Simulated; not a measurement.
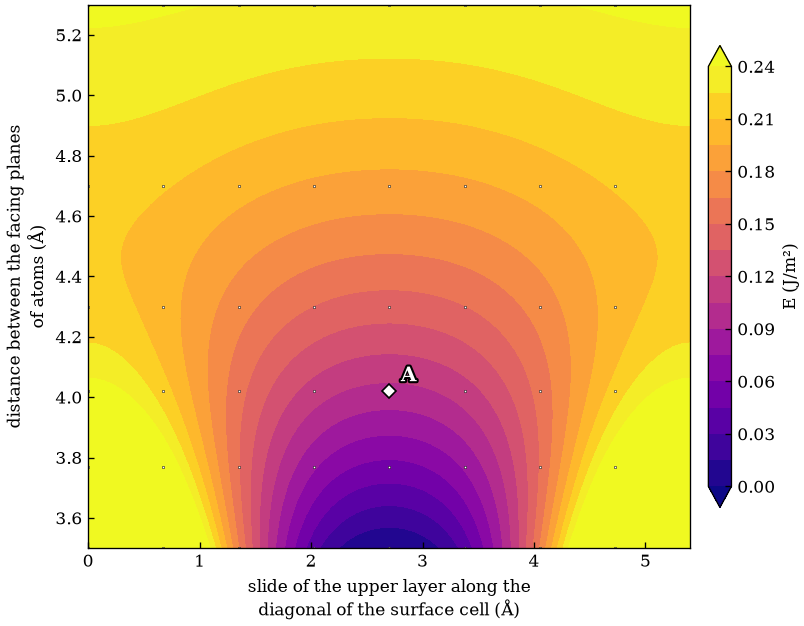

A bilayer of two SnO sheets, the upper one turned by 180 degrees about the normal (8 atoms in the cell). The upper layer of a bilayer is slid along a line and lifted, both layers rigid. The first coordinate is: slide of the upper layer along the diagonal of the surface cell, from Sn5 above Sn4; the second: distance between the facing planes of atoms. The scan uses an 8 × 6 grid; 30 points were computed and 18 follow by symmetry. Points are written as (first, second). Energies: J/m², counted from the lowest grid point. Computed with DFT PBE+D3(BJ), scalar-relativistic, plane waves, PAW. Settings: cutoff 420 eV, k-mesh 7×7×1, gaussian smearing 0.05 eV, no spin polarisation.

The picture shows filled contours, dots at the grid points, one colour for all values above the top of the scale, the point A. Between grid points the surface is interpolated.

Q: Which way does the force act at A, and how strong is it?

A: A, at (2.70 Å, 4.02 Å), is not a stationary point. The computed force is nearly zero along the first coordinate and 0.17 J/m² for each Å towards smaller values of the second coordinate.

PAW datasets: the set soft_1.

Run time: the run behind this (8 atoms in its input) needed 2.3 min of wall time on 2 threads of AMD EPYC 9R45 (Zen 5). Command: `dft run input.yaml --threads 2 --pin off --max-ram 6144MiB --backend cpu --events-out ev --progress --plain --runs-dir out`. The host was shared, and the program was a development build.
